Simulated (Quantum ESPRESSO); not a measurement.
# How volume moves the moments of CaCo2As2

Aim: follow moments and order energies of CaCo2As2 with volume.

Program: Quantum ESPRESSO 7.5. Level of theory: PBE; plane waves with GBRV 1.5 PBE potentials, no spin-orbit coupling. Results are calculated unless marked as measured.

### 1. The starting structure

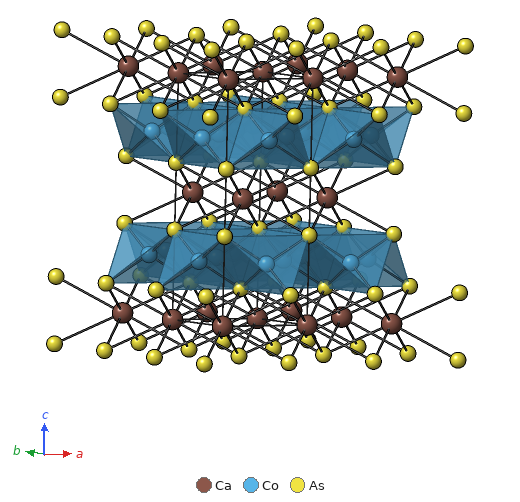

The starting structure, seen slightly off an axis (calcium brown, cobalt blue, arsenic yellow). 2×2×1 cells are drawn. This picture shows the conventional cell, with its axes. Some periodic images of atoms are drawn too.

The cell comes from Materials Project 2023-11-01, a database of computed structures, and need not be the stable phase.

### 2. Volume 0.92, ferro ++

All lengths scale alike; the factor is that of the volume. Atoms keep their fractional places. Seeded atoms are those given a starting moment.

File pw.in:

```
&CONTROL
  calculation = 'scf'
  prefix = 'pwscf'
  outdir = './tmp'
  pseudo_dir = './pseudo'
  disk_io = 'nowf'
  tprnfor = .true.
  tstress = .true.
/
&SYSTEM
  ibrav = 0
  celldm(1) = 8
  nat = 5
  ntyp = 3
  ecutwfc = 40
  ecutrho = 280
  nbnd = 39
  occupations = 'smearing'
  smearing = 'fd'
  degauss = 0.00367493
  nspin = 2
  starting_magnetization(1) = 0
  starting_magnetization(2) = 0.1176
  starting_magnetization(3) = 0
/
&ELECTRONS
  conv_thr = 1d-08
  electron_maxstep = 150
  mixing_beta = 0.3
/
ATOMIC_SPECIES
Ca     40.0780 ca_pbe_v1.uspp.F.UPF
Co     58.9332 co_pbe_v1.2.uspp.F.UPF
As     74.9216 as_pbe_v1.uspp.F.UPF
CELL_PARAMETERS alat
  -0.4604836221035    0.4604836221035    1.1595038190027
   0.4604836221035   -0.4604836221035    1.1595038190027
   0.4604836221035    0.4604836221035   -1.1595038190027
ATOMIC_POSITIONS crystal
Ca      0.0000000000    0.0000000000    0.0000000000
Co      0.7500000000    0.2500000000    0.5000000000
Co      0.2500000000    0.7500000000    0.5000000000
As      0.3634838400    0.3634838400    0.0000000000
As      0.6365161600    0.6365161600    0.0000000000
K_POINTS automatic
10 10 10 0 0 0
```

The run is started by

```sh
> OMP_NUM_THREADS=1 mpirun -n 4 pw.x -nk 4 -in pw.in > pw.out
```

Output:

```text
Program PWSCF v.7.5 starts

     Message from routine setup:
     using ibrav=0 with symmetry is DISCOURAGED, use correct ibrav instead

     K-points division:     npool     =       4
     Subspace diagonalization in iterative solution of the eigenvalue problem:

     bravais-lattice index     =            0
     lattice parameter (alat)  =       8.0000  a.u.
     unit-cell volume          =     503.5360 (a.u.)^3
     number of atoms/cell      =            5
     number of atomic types    =            3
     number of electrons       =        54.00
     number of Kohn-Sham states=           39
     kinetic-energy cutoff     =      40.0000  Ry
     charge density cutoff     =     280.0000  Ry
     scf convergence threshold =      1.0E-08
     mixing beta               =       0.3000
     number of iterations used =            8  plain     mixing
     Exchange-correlation= SLA  PW   PBE  PBE
                           (   1   4   3   4   0   0   0)

     celldm(1)=   8.000000  celldm(2)=   0.000000  celldm(3)=   0.000000
     celldm(4)=   0.000000  celldm(5)=   0.000000  celldm(6)=   0.000000

     crystal axes: (cart. coord. in units of alat)
               a(1) = (  -0.460484   0.460484   1.159504 )
               a(2) = (   0.460484  -0.460484   1.159504 )
               a(3) = (   0.460484   0.460484  -1.159504 )

     reciprocal axes: (cart. coord. in units 2 pi/alat)
               b(1) = ( -0.000000  1.085815  0.431219 )
               b(2) = (  1.085815 -0.000000  0.431219 )
               b(3) = (  1.085815  1.085815  0.000000 )

     PseudoPot. # 1 for Ca read from file:
     ca_pbe_v1.uspp.F.UPF
     Pseudo is Ultrasoft + core correction, Zval = 10.0

     PseudoPot. # 2 for Co read from file:
     co_pbe_v1.2.uspp.F.UPF
     Pseudo is Ultrasoft + core correction, Zval = 17.0

     PseudoPot. # 3 for As read from file:
     as_pbe_v1.uspp.F.UPF
     Pseudo is Ultrasoft + core correction, Zval =  5.0

     atomic species   valence    mass     pseudopotential
     Ca               10.00    40.07800     Ca( 1.00)
     Co               17.00    58.93320     Co( 1.00)
     As                5.00    74.92160     As( 1.00)

     Starting magnetic structure
     atomic species   magnetization
     Ca              0.000
     Co              0.118
     As              0.000

     16 Sym. Ops., with inversion, found

   Cartesian axes

     site n.     atom                  positions (alat units)
         1        Ca     tau(   1) = (   0.0000000   0.0000000   0.0000000  )
         2        Co     tau(   2) = (   0.0000000   0.4604836   0.5797519  )
         3        Co     tau(   3) = (   0.4604836   0.0000000   0.5797519  )
         4        As     tau(   4) = (   0.0000000   0.0000000   0.8429218  )
         5        As     tau(   5) = (   0.0000000   0.0000000   1.4760858  )

     number of k points=   102  Fermi-Dirac smearing, width (Ry)=  0.0037

     Number of k-points >= 100: set verbosity='high' to print them.

     Dense  grid:    39961 G-vectors     FFT dimensions: (  60,  60,  60)

     Smooth grid:    17137 G-vectors     FFT dimensions: (  45,  45,  45)

     Check: negative core charge=   -0.000014
     Generating pointlists ...
     new r_m :   0.2987 (alat units)  2.3895 (a.u.) for type    1
     new r_m :   0.2188 (alat units)  1.7503 (a.u.) for type    2
     new r_m :   0.2188 (alat units)  1.7503 (a.u.) for type    3

     Initial potential from superposition of free atoms

     starting charge      51.9940, renormalised to      54.0000
     Starting wfcs are   44 randomized atomic wfcs

     Self-consistent Calculation

     iteration #  1     ecut=    40.00 Ry     beta= 0.30
     Davidson diagonalization with overlap
     ethr =  1.00E-02,  avg # of iterations =  3.9

     total energy              =    -745.57470847 Ry
     estimated scf accuracy    <      19.01899508 Ry

     total magnetization       =     2.29 Bohr mag/cell
     absolute magnetization    =     2.69 Bohr mag/cell

     iteration #  2     ecut=    40.00 Ry     beta= 0.30
     Davidson diagonalization with overlap
     ethr =  1.00E-02,  avg # of iterations =  3.0

     total energy              =    -751.42445778 Ry
     estimated scf accuracy    <      24.70470519 Ry

     total magnetization       =     0.20 Bohr mag/cell
     absolute magnetization    =     0.25 Bohr mag/cell

     [... further iterations left out ...]

     iteration # 15     ecut=    40.00 Ry     beta= 0.30
     Davidson diagonalization with overlap
     ethr =  1.27E-10,  avg # of iterations =  3.2

     total energy              =    -752.62589836 Ry
     estimated scf accuracy    <       0.00000003 Ry

     total magnetization       =     1.24 Bohr mag/cell
     absolute magnetization    =     1.36 Bohr mag/cell

     iteration # 16     ecut=    40.00 Ry     beta= 0.30
     Davidson diagonalization with overlap
     ethr =  5.72E-11,  avg # of iterations =  2.1

     Magnetic moment per site  (integrated on atomic sphere of radius R)
     atom   1 (R=0.299)  charge=  8.5783  magn=  0.0098
     atom   2 (R=0.219)  charge= 15.2052  magn=  0.6090
     atom   3 (R=0.219)  charge= 15.2052  magn=  0.6090
     atom   4 (R=0.219)  charge=  2.2696  magn=  0.0031
     atom   5 (R=0.219)  charge=  2.2696  magn=  0.0031

     End of self-consistent calculation

     Number of k-points >= 100: set verbosity='high' to print the bands.

     the Fermi energy is    13.5306 ev

!    total energy              =    -752.62589837 Ry
     estimated scf accuracy    <          6.7E-10 Ry
     smearing contrib. (-TS)   =      -0.00149027 Ry
     internal energy E=F+TS    =    -752.62440810 Ry

     The total energy is F=E-TS. E is the sum of the following terms:
     one-electron contribution =    -511.66734277 Ry
     hartree contribution      =     283.10584947 Ry
     xc contribution           =    -141.14389056 Ry
     ewald contribution        =    -382.91902424 Ry

     total magnetization       =     1.24 Bohr mag/cell
     absolute magnetization    =     1.36 Bohr mag/cell

     convergence has been achieved in  16 iterations

     Forces acting on atoms (cartesian axes, Ry/au):

     atom    1 type  1   force =     0.00000000    0.00000000    0.00000000
     atom    2 type  2   force =     0.00000000    0.00000000    0.00000000
     atom    3 type  2   force =    -0.00000000   -0.00000000    0.00000000
     atom    4 type  3   force =     0.00000000    0.00000000    0.05482012
     atom    5 type  3   force =     0.00000000   -0.00000000   -0.05482012

     Total force =     0.077527     Total SCF correction =     0.000014

     Computing stress (Cartesian axis) and pressure

          total   stress  (Ry/bohr**3)                   (kbar)     P=      154.63
   0.00109080   0.00000000  -0.00000000          160.46        0.00       -0.00
   0.00000000   0.00109080   0.00000000            0.00      160.46        0.00
   0.00000000   0.00000000   0.00097184            0.00        0.00      142.96

=------------------------------------------------------------------------------=
   JOB DONE.
=------------------------------------------------------------------------------=
```

Elapsed: 5.6 min, on 4 MPI ranks of Intel Xeon at 2.70GHz, shared host; peak memory 0.81 GiB; 22 min of CPU time.

Spin moment in the atom's sphere by atom:

| atom | spin moment in the atom's sphere (μB) |
| --- | --- |
| Ca1 | 0.010 |
| Co2 | 0.609 |
| Co3 | 0.609 |
| As4 | 0.003 |
| As5 | 0.003 |

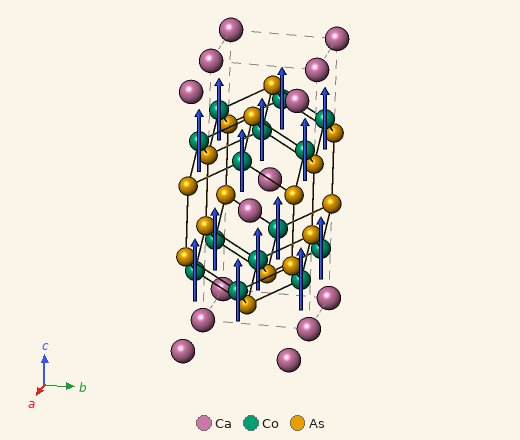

Spin moment in the atom's sphere as arrows, the longest 0.609 μB. Up and down stand for the sign. Arrows give size and sign along the axis of quantisation, drawn up and down the page. 2×1×1 conventional cells are drawn. Some periodic images of atoms are drawn too.

Numbers from this step:

```
smearing term TS       : 0.02028 eV
pressure               : 15.46 GPa
magnetization          : 1.242 μB
absolute magnetization : 1.362 μB
final state            : ferromagnetic
```

### 3. Volume 0.92, antiferro +-

pw.in: that of step 2 with these lines changed.

```diff
@@ -13,6 +13,6 @@
   nat = 5
-  ntyp = 3
+  ntyp = 4
   ecutwfc = 40
   ecutrho = 280
-  nbnd = 39
+  nbnd = 37
   occupations = 'smearing'
@@ -23,3 +23,4 @@
   starting_magnetization(2) = 0.1176
-  starting_magnetization(3) = 0
+  starting_magnetization(3) = -0.1176
+  starting_magnetization(4) = 0
 /
@@ -32,3 +33,4 @@
 Ca     40.0780 ca_pbe_v1.uspp.F.UPF
-Co     58.9332 co_pbe_v1.2.uspp.F.UPF
+Co1    58.9332 co_pbe_v1.2.uspp.F.UPF
+Co2    58.9332 co_pbe_v1.2.uspp.F.UPF
 As     74.9216 as_pbe_v1.uspp.F.UPF
@@ -40,4 +42,4 @@
 Ca      0.0000000000    0.0000000000    0.0000000000
-Co      0.7500000000    0.2500000000    0.5000000000
-Co      0.2500000000    0.7500000000    0.5000000000
+Co1     0.7500000000    0.2500000000    0.5000000000
+Co2     0.2500000000    0.7500000000    0.5000000000
 As      0.3634838400    0.3634838400    0.0000000000
```

Output:

```text
     [... lines left out ...]
Program PWSCF v.7.5 starts
     [... lines left out ...]
     number of atoms/cell      =            5
     [... lines left out ...]
     number of electrons       =        54.00
     number of Kohn-Sham states=           37
     kinetic-energy cutoff     =      40.0000  Ry
     charge density cutoff     =     280.0000  Ry
     scf convergence threshold =      1.0E-08
     [... lines left out ...]
      8 Sym. Ops. (no inversion) found
     [... lines left out ...]
     number of k points=   102  Fermi-Dirac smearing, width (Ry)=  0.0037
     [... lines left out ...]
     iteration # 23     ecut=    40.00 Ry     beta= 0.30
     [... lines left out ...]
     Magnetic moment per site  (integrated on atomic sphere of radius R)
     atom   1 (R=0.299)  charge=  8.5757  magn=  0.0000
     atom   2 (R=0.219)  charge= 15.2111  magn= -0.0003
     atom   3 (R=0.219)  charge= 15.2112  magn=  0.0003
     atom   4 (R=0.219)  charge=  2.2670  magn= -0.0000
     atom   5 (R=0.219)  charge=  2.2670  magn= -0.0000
     [... lines left out ...]
     the Fermi energy is    13.5529 ev
!    total energy              =    -752.62088981 Ry
     estimated scf accuracy    <          1.7E-09 Ry
     smearing contrib. (-TS)   =      -0.00370818 Ry
     [... lines left out ...]
     total magnetization       =    -0.00 Bohr mag/cell
     absolute magnetization    =     0.00 Bohr mag/cell
     convergence has been achieved in  23 iterations
     [... lines left out ...]
     Total force =     0.075064     Total SCF correction =     0.000001
     [... lines left out ...]
          total   stress  (Ry/bohr**3)                   (kbar)     P=      149.19
     [... lines left out ...]
```

Run time: 5.6 min. Hardware: 4 MPI ranks; peak memory 0.81 GiB; 22 min of CPU time.

Spin moment in the atom's sphere by atom:

| atom | spin moment in the atom's sphere (μB) |
| --- | --- |
| Ca1 | 0.0000 |
| Co2 | -0.0003 |
| Co3 | 0.0003 |
| As4 | 0.0000 |
| As5 | 0.0000 |

Read from the output:

```yaml
smearing_term_ts: 0.05045 eV
pressure: 14.92 GPa
magnetization: 0 μB
absolute_magnetization: 0 μB
final_state: non-magnetic
```

### 4. Volume 0.92, no spin polarisation

pw.in: that of step 3 with these lines changed.

```diff
@@ -13,3 +13,3 @@
   nat = 5
-  ntyp = 4
+  ntyp = 3
   ecutwfc = 40
@@ -20,7 +20,2 @@
   degauss = 0.00367493
-  nspin = 2
-  starting_magnetization(1) = 0
-  starting_magnetization(2) = 0.1176
-  starting_magnetization(3) = -0.1176
-  starting_magnetization(4) = 0
 /
@@ -33,4 +28,3 @@
 Ca     40.0780 ca_pbe_v1.uspp.F.UPF
-Co1    58.9332 co_pbe_v1.2.uspp.F.UPF
-Co2    58.9332 co_pbe_v1.2.uspp.F.UPF
+Co     58.9332 co_pbe_v1.2.uspp.F.UPF
 As     74.9216 as_pbe_v1.uspp.F.UPF
@@ -42,4 +36,4 @@
 Ca      0.0000000000    0.0000000000    0.0000000000
-Co1     0.7500000000    0.2500000000    0.5000000000
-Co2     0.2500000000    0.7500000000    0.5000000000
+Co      0.7500000000    0.2500000000    0.5000000000
+Co      0.2500000000    0.7500000000    0.5000000000
 As      0.3634838400    0.3634838400    0.0000000000
```

Output:

```text
     [... lines left out ...]
Program PWSCF v.7.5 starts
     [... lines left out ...]
     number of atoms/cell      =            5
     [... lines left out ...]
     number of electrons       =        54.00
     number of Kohn-Sham states=           37
     kinetic-energy cutoff     =      40.0000  Ry
     charge density cutoff     =     280.0000  Ry
     scf convergence threshold =      1.0E-08
     [... lines left out ...]
     16 Sym. Ops., with inversion, found
     [... lines left out ...]
     number of k points=   102  Fermi-Dirac smearing, width (Ry)=  0.0037
     [... lines left out ...]
     iteration # 15     ecut=    40.00 Ry     beta= 0.30
     [... lines left out ...]
     the Fermi energy is    13.5529 ev
!    total energy              =    -752.62089851 Ry
     estimated scf accuracy    <          3.4E-09 Ry
     smearing contrib. (-TS)   =      -0.00370821 Ry
     [... lines left out ...]
     convergence has been achieved in  15 iterations
     [... lines left out ...]
     Total force =     0.075065     Total SCF correction =     0.000028
     [... lines left out ...]
          total   stress  (Ry/bohr**3)                   (kbar)     P=      149.50
     [... lines left out ...]
```

Wall time 97 s (4 MPI ranks); peak memory 0.57 GiB; 6.4 min of CPU time.

Numbers from this step:

- smearing term TS: 0.05045 eV
- pressure: 14.95 GPa
- final state: non-magnetic (no spin polarisation)

### 5. Volume 1.08, ferro ++

pw.in: that of step 4 with these lines changed.

```diff
@@ -16,3 +16,3 @@
   ecutrho = 280
-  nbnd = 37
+  nbnd = 39
   occupations = 'smearing'
@@ -20,2 +20,6 @@
   degauss = 0.00367493
+  nspin = 2
+  starting_magnetization(1) = 0
+  starting_magnetization(2) = 0.1176
+  starting_magnetization(3) = 0
 /
@@ -31,5 +35,5 @@
 CELL_PARAMETERS alat
-  -0.4604836221035    0.4604836221035    1.1595038190027
-   0.4604836221035   -0.4604836221035    1.1595038190027
-   0.4604836221035    0.4604836221035   -1.1595038190027
+  -0.4857649377041    0.4857649377041    1.2231625043135
+   0.4857649377041   -0.4857649377041    1.2231625043135
+   0.4857649377041    0.4857649377041   -1.2231625043135
 ATOMIC_POSITIONS crystal
```

Output:

```text
     [... lines left out ...]
Program PWSCF v.7.5 starts
     [... lines left out ...]
     number of atoms/cell      =            5
     [... lines left out ...]
     number of electrons       =        54.00
     number of Kohn-Sham states=           39
     kinetic-energy cutoff     =      40.0000  Ry
     charge density cutoff     =     280.0000  Ry
     scf convergence threshold =      1.0E-08
     [... lines left out ...]
     16 Sym. Ops., with inversion, found
     [... lines left out ...]
     number of k points=   102  Fermi-Dirac smearing, width (Ry)=  0.0037
     [... lines left out ...]
     iteration # 18     ecut=    40.00 Ry     beta= 0.30
     [... lines left out ...]
     Magnetic moment per site  (integrated on atomic sphere of radius R)
     atom   1 (R=0.315)  charge=  8.5686  magn=  0.0074
     atom   2 (R=0.231)  charge= 15.3584  magn=  0.7783
     atom   3 (R=0.231)  charge= 15.3584  magn=  0.7783
     atom   4 (R=0.231)  charge=  2.4976  magn= -0.0002
     atom   5 (R=0.231)  charge=  2.4976  magn= -0.0002
     [... lines left out ...]
     the Fermi energy is    11.0658 ev
!    total energy              =    -752.64955076 Ry
     estimated scf accuracy    <          1.3E-09 Ry
     smearing contrib. (-TS)   =      -0.00176787 Ry
     [... lines left out ...]
     total magnetization       =     1.55 Bohr mag/cell
     absolute magnetization    =     1.74 Bohr mag/cell
     convergence has been achieved in  18 iterations
     [... lines left out ...]
     Total force =     0.010767     Total SCF correction =     0.000006
     [... lines left out ...]
          total   stress  (Ry/bohr**3)                   (kbar)     P=      -46.58
     [... lines left out ...]
```

The job ended after 6.2 min (4 MPI ranks; peak memory 0.87 GiB; 25 min of CPU time).

Read from the output:

```yaml
smearing_term_ts: 0.02405 eV
pressure: -4.658 GPa
magnetization: 1.554 μB
absolute_magnetization: 1.738 μB
final_state: ferromagnetic
largest_moment: 0.7783 μB
```

### 6. The series

The runs not shown differ from these in the moved quantity alone.

States, by row:

| volume | ferro ++ | antiferro +- | no spin polarisation |
| --- | --- | --- | --- |
| 0.92 | ferromagnetic | non-magnetic | non-magnetic |
| 0.96 | ferromagnetic | non-magnetic | non-magnetic |
| 1 | ferromagnetic | non-magnetic | non-magnetic |
| 1.04 | ferromagnetic | non-magnetic | non-magnetic |
| 1.08 | ferromagnetic | non-magnetic | non-magnetic |

Largest site moment against volume:

| volume (factor) | ferro ++ (μB) | antiferro +- (μB) |
| --- | --- | --- |
| 0.9200 | 0.609 | 3.3e-4 |
| 0.9600 | 0.645 | 1.0e-4 |
| 1.0000 | 0.686 | 8.8e-4 |
| 1.0400 | 0.731 | 0.00208 |
| 1.0800 | 0.778 | 0.00423 |

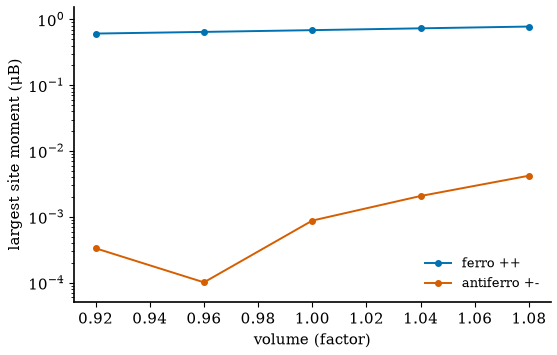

Largest site moment against volume.

Energy less that of the parallel start against volume; values in meV a seeded atom:

| volume (factor) | antiferro +- | no spin polarisation |
| --- | --- | --- |
| 0.9200 | 34.1 | 34.0 |
| 0.9600 | 39.8 | 39.7 |
| 1.0000 | 45.5 | 45.5 |
| 1.0400 | 51.5 | 51.4 |
| 1.0800 | 57.6 | 57.5 |

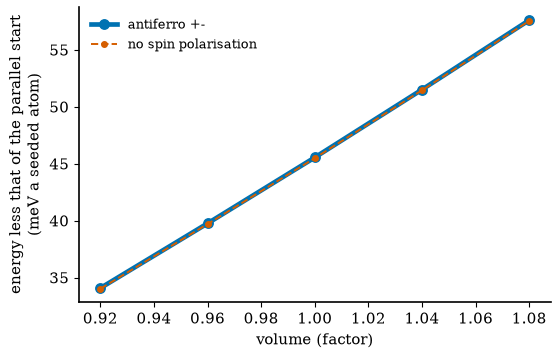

Energy less that of the parallel start against volume.

The energy over the lowest by volume; values in meV an atom:

| volume (factor) | ferro ++ | antiferro +- | no spin polarisation |
| --- | --- | --- | --- |
| 0.9200 | 76.2 | 89.8 | 89.8 |
| 0.9600 | 27.7 | 43.6 | 43.6 |
| 1.0000 | 3.97 | 22.2 | 22.2 |
| 1.0400 | 0 | 20.6 | 20.6 |
| 1.0800 | 11.8 | 34.9 | 34.8 |

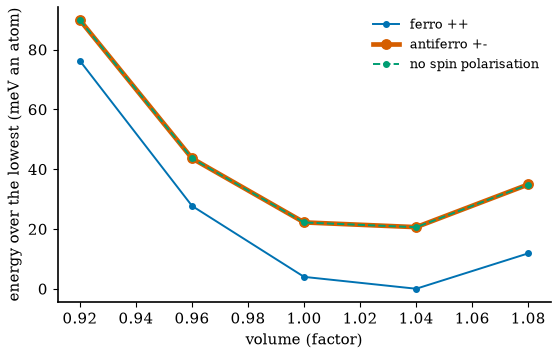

Energy over the lowest, plotted against volume.

### 7. Summary of results

* moment, parallel start: 0.609 to 0.778 μB
* states met from these starts: ferromagnetic and non-magnetic

The moment of the parallel start goes from 0.609 μB at 0.92 to 0.778 μB at 1.08. The net moment of the cell goes from 1.24 to 1.55 μB. The radius of the spheres follows the nearest distance, so part of the change of the site moments is the spheres'. Some or all runs of the second start lost their moments or typed signs, and their energies are those of the state reached. The largest moment of the start antiferro +- lies between 1.0e-4 and 0.00423 μB. The start antiferro +- lies over the parallel one at every finished point, by 34.1 to 57.6 meV a seeded atom.

[Logs and program files are shortened in this print: banners, set-up blocks, solver, clock and traceback lines can be left out without a mark of their own.]

[Logs are printed without paths, hosts, clocks, repeated set-up lines and the standing remarks that a program may print on its own settings, such as how far it seeks lower states.]

[Hosts, paths, dates, database ids (printed as entryN), source tags and the programs' standing remarks are cut or masked in the printed files.]

[Where a cell is said to come from a database of computed structures, the database is the Materials Project.]
